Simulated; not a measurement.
The vibrational modes at Γ computed for LiMg (R-3m), space group R-3m.

Computed with an electronic-structure code: DFT PBEsol, scalar-relativistic, plane waves, norm-conserving pseudopotentials. Run with cutoff 1142.88 eV, 15×15×15 k-mesh, Methfessel-Paxton occupations, smearing width 0.15 eV. With no gap, or one that is small against the smearing, the frequencies hang on the k mesh and the smearing, most of all near Kohn anomalies. The phonon runs are without spin polarisation, although the cell has an odd electron count.

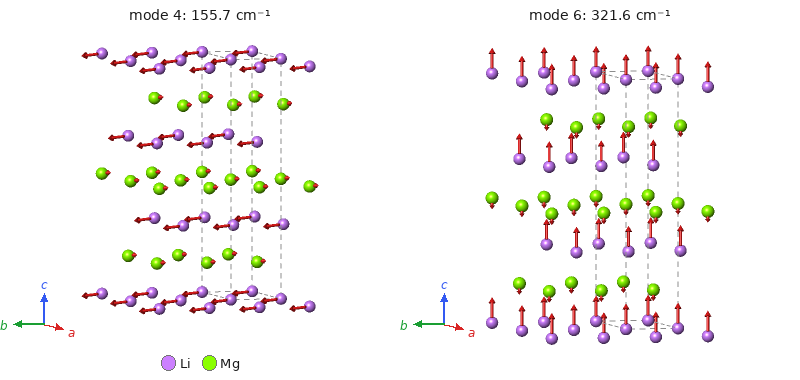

Displacement patterns of modes 4 and 6 at Γ; arrows are exaggerated. Bonds to atoms that aren't drawn are left out. 2×3×1 conventional cells are drawn. Some periodic images of atoms are drawn too.

Q: What are the main numbers here, and why do they look so?

2 atoms give 6 modes, of which three are translations at zero and 3 are optical. In the optical mode the centre of mass rests, so Li takes the share M(Mg)/(M(Li) + M(Mg)) = 78 % of the kinetic energy. The highest mode in this list at Γ, 321.6 cm⁻¹, is mostly motion of Li (78 % of the kinetic energy).

The run (DFPT phonons, PBEsol, LiMg, 2 atoms, k-mesh 15×15×15, cutoff 1142.9 eV) took 3.6 min on 4 threads of Arm Neoverse V1, shared host.

[Hosts, paths, dates, database ids (printed as entryN), source tags and the programs' standing remarks are cut or masked in the printed files.]
